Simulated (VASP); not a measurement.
## SbC2: pressure against volume scale, fitted and tested on a withheld row

System: SbC2, 1 Sb and 2 C in the cell, space group I4/mmm. It takes the structure of a Materials Project entry for LuC2 (space group 139 there), with some of its atoms replaced by other elements, volume scaled by an estimate. From the study “SbC2 with r2SCAN: from relaxation to properties”.

Method: r2SCAN; plane waves and PAW (Sb, C); invented cell (VASP 6.6.1). Settings shared by all rows: PAW datasets (Sb, C), PAW release PBE 64, 8×8×8 k-mesh, ENCUT 520 eV, ISMEAR -1, SIGMA 0.05 eV. The other levels ran on the cell relaxed with r2SCAN, and without spin-orbit coupling unless named. Spin-orbit coupling is left out, and with elements this heavy it would split and shift bands near the Fermi level. With an odd electron count and no spin the cell is a metal by construction. All values are for a static lattice at zero temperature.

Computed values, one withheld:

| volume scale | pressure (GPa) |
| --- | --- |
| 0.94 | ? |
| 0.96 | 4.32 |
| 0.98 | 2.08 |
| 1 | 0.04 |
| 1.02 | -1.83 |
| 1.04 | -3.54 |
| 1.06 | -5.09 |

**Question.** Fit the rows given and predict the pressure at volume scale = 0.94.

**Law.** The bulk modulus is B = −dP/d ln V, and it changes with volume, so the pressure is fitted as a parabola in u = ln(V/1). In symbols, P = c0 + c1 u + c2 u², with pressure in GPa.

**Fit.** Least squares on 6 rows gives c0 = 0.038859, c1 = -97.8863 and c2 = 169.544.

| volume scale | u | computed | fit | computed − fit |
| --- | --- | --- | --- | --- |
| 0.96 | -0.040822 | 4.32 | 4.317 | 0.003 |
| 0.98 | -0.020203 | 2.08 | 2.086 | -0.006 |
| 1 | 0 | 0.04 | 0.039 | 0.001 |
| 1.02 | 0.019803 | -1.83 | -1.833 | 0.003 |
| 1.04 | 0.039221 | -3.54 | -3.540 | 0.000 |
| 1.06 | 0.058269 | -5.09 | -5.089 | -0.001 |

At V = 1, where u = 0, the slope gives B = −dP/d ln V = 97.9 GPa. The fit crosses zero pressure at u = 4.0e-4, V = 1.

Shape and fractional positions are held, so this modulus can lie above that of a cell free to relax.

**Prediction.** At volume scale = 0.94, u = -0.061875, so the law predicts 6.745 GPa. The computed value is 6.73 GPa, 0.015 below the prediction (0.2 % of it). The row lies beyond the fitted rows, so this is an extrapolation. The miss is 5.1 times the rms residual of the fit, 0.003.

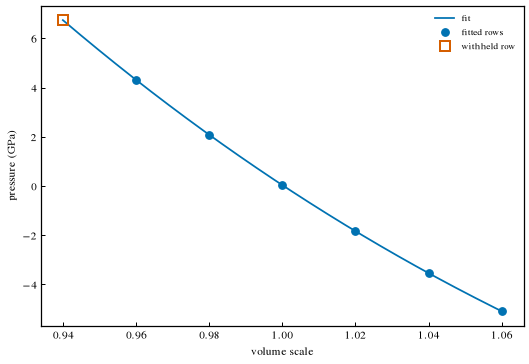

The rows, the fitted law and the withheld row.

Measured cost of this study's runs, whether or not they are used above (VASP, SCF, r2SCAN, SbC2, 3 atoms, k-mesh 8×8×8, cutoff 520 eV): 5 runs, 37 to 38 s each, on 1 MPI rank of Intel Xeon 6975P-C (Granite Rapids), shared host.

[Hosts, paths, dates, database ids (printed as entryN), source tags and the programs' standing remarks are cut or masked in the printed files.]

[A measured line is paired with the nearest computed mode of its activity, which favours agreement.]

[In band tables of VASP the shares of atoms and orbitals are scaled to a sum of 1 inside the atoms' spheres.]
